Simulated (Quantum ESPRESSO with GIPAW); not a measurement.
# Reading a static ⁸⁹Y powder pattern: K₂YF₅

K₂YF₅ (space group Pnma, No. 62). Shieldings were computed by the GIPAW method with PBEsol in Quantum ESPRESSO, after atoms and cell had been relaxed. The plot shows what the Y site would give in a powder that doesn't spin, from the shielding tensor alone; couplings to other nuclei are left out, and 4.8 ppm of broadening is added. No reference line is used, so all values count from the isotropic shift.

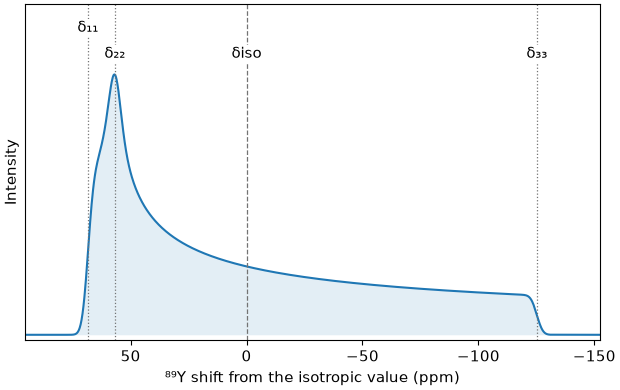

Each Y atom has seven F at 2.18 to 2.26 Å. The pattern's two ends give δ₁₁ = 68.4 ppm and δ₃₃ = −125.2 ppm, its peak δ₂₂ = 56.8 ppm. The span is 193.6 ppm. Fast spinning at the magic angle would gather all this into one line at zero, the mean of the three.

Wall times in the study that this comes from, which may hold more runs than are used here (PBEsol, K2YF5, 32 atoms, k-mesh 2×2×2, cutoff 55 Ry), all on 4 MPI ranks of Arm Neoverse V1, shared host:

| program | run | wall time |
| --- | --- | --- |
| Quantum ESPRESSO's pw.x | SCF | 2.2 min |
| Quantum ESPRESSO's gipaw.x | NMR shieldings | 15 min |

Each time is that of one step. Some steps read the files of earlier runs, which need not all be listed here.

[This study's Quantum ESPRESSO runs used a patched development version (8.0dev).]
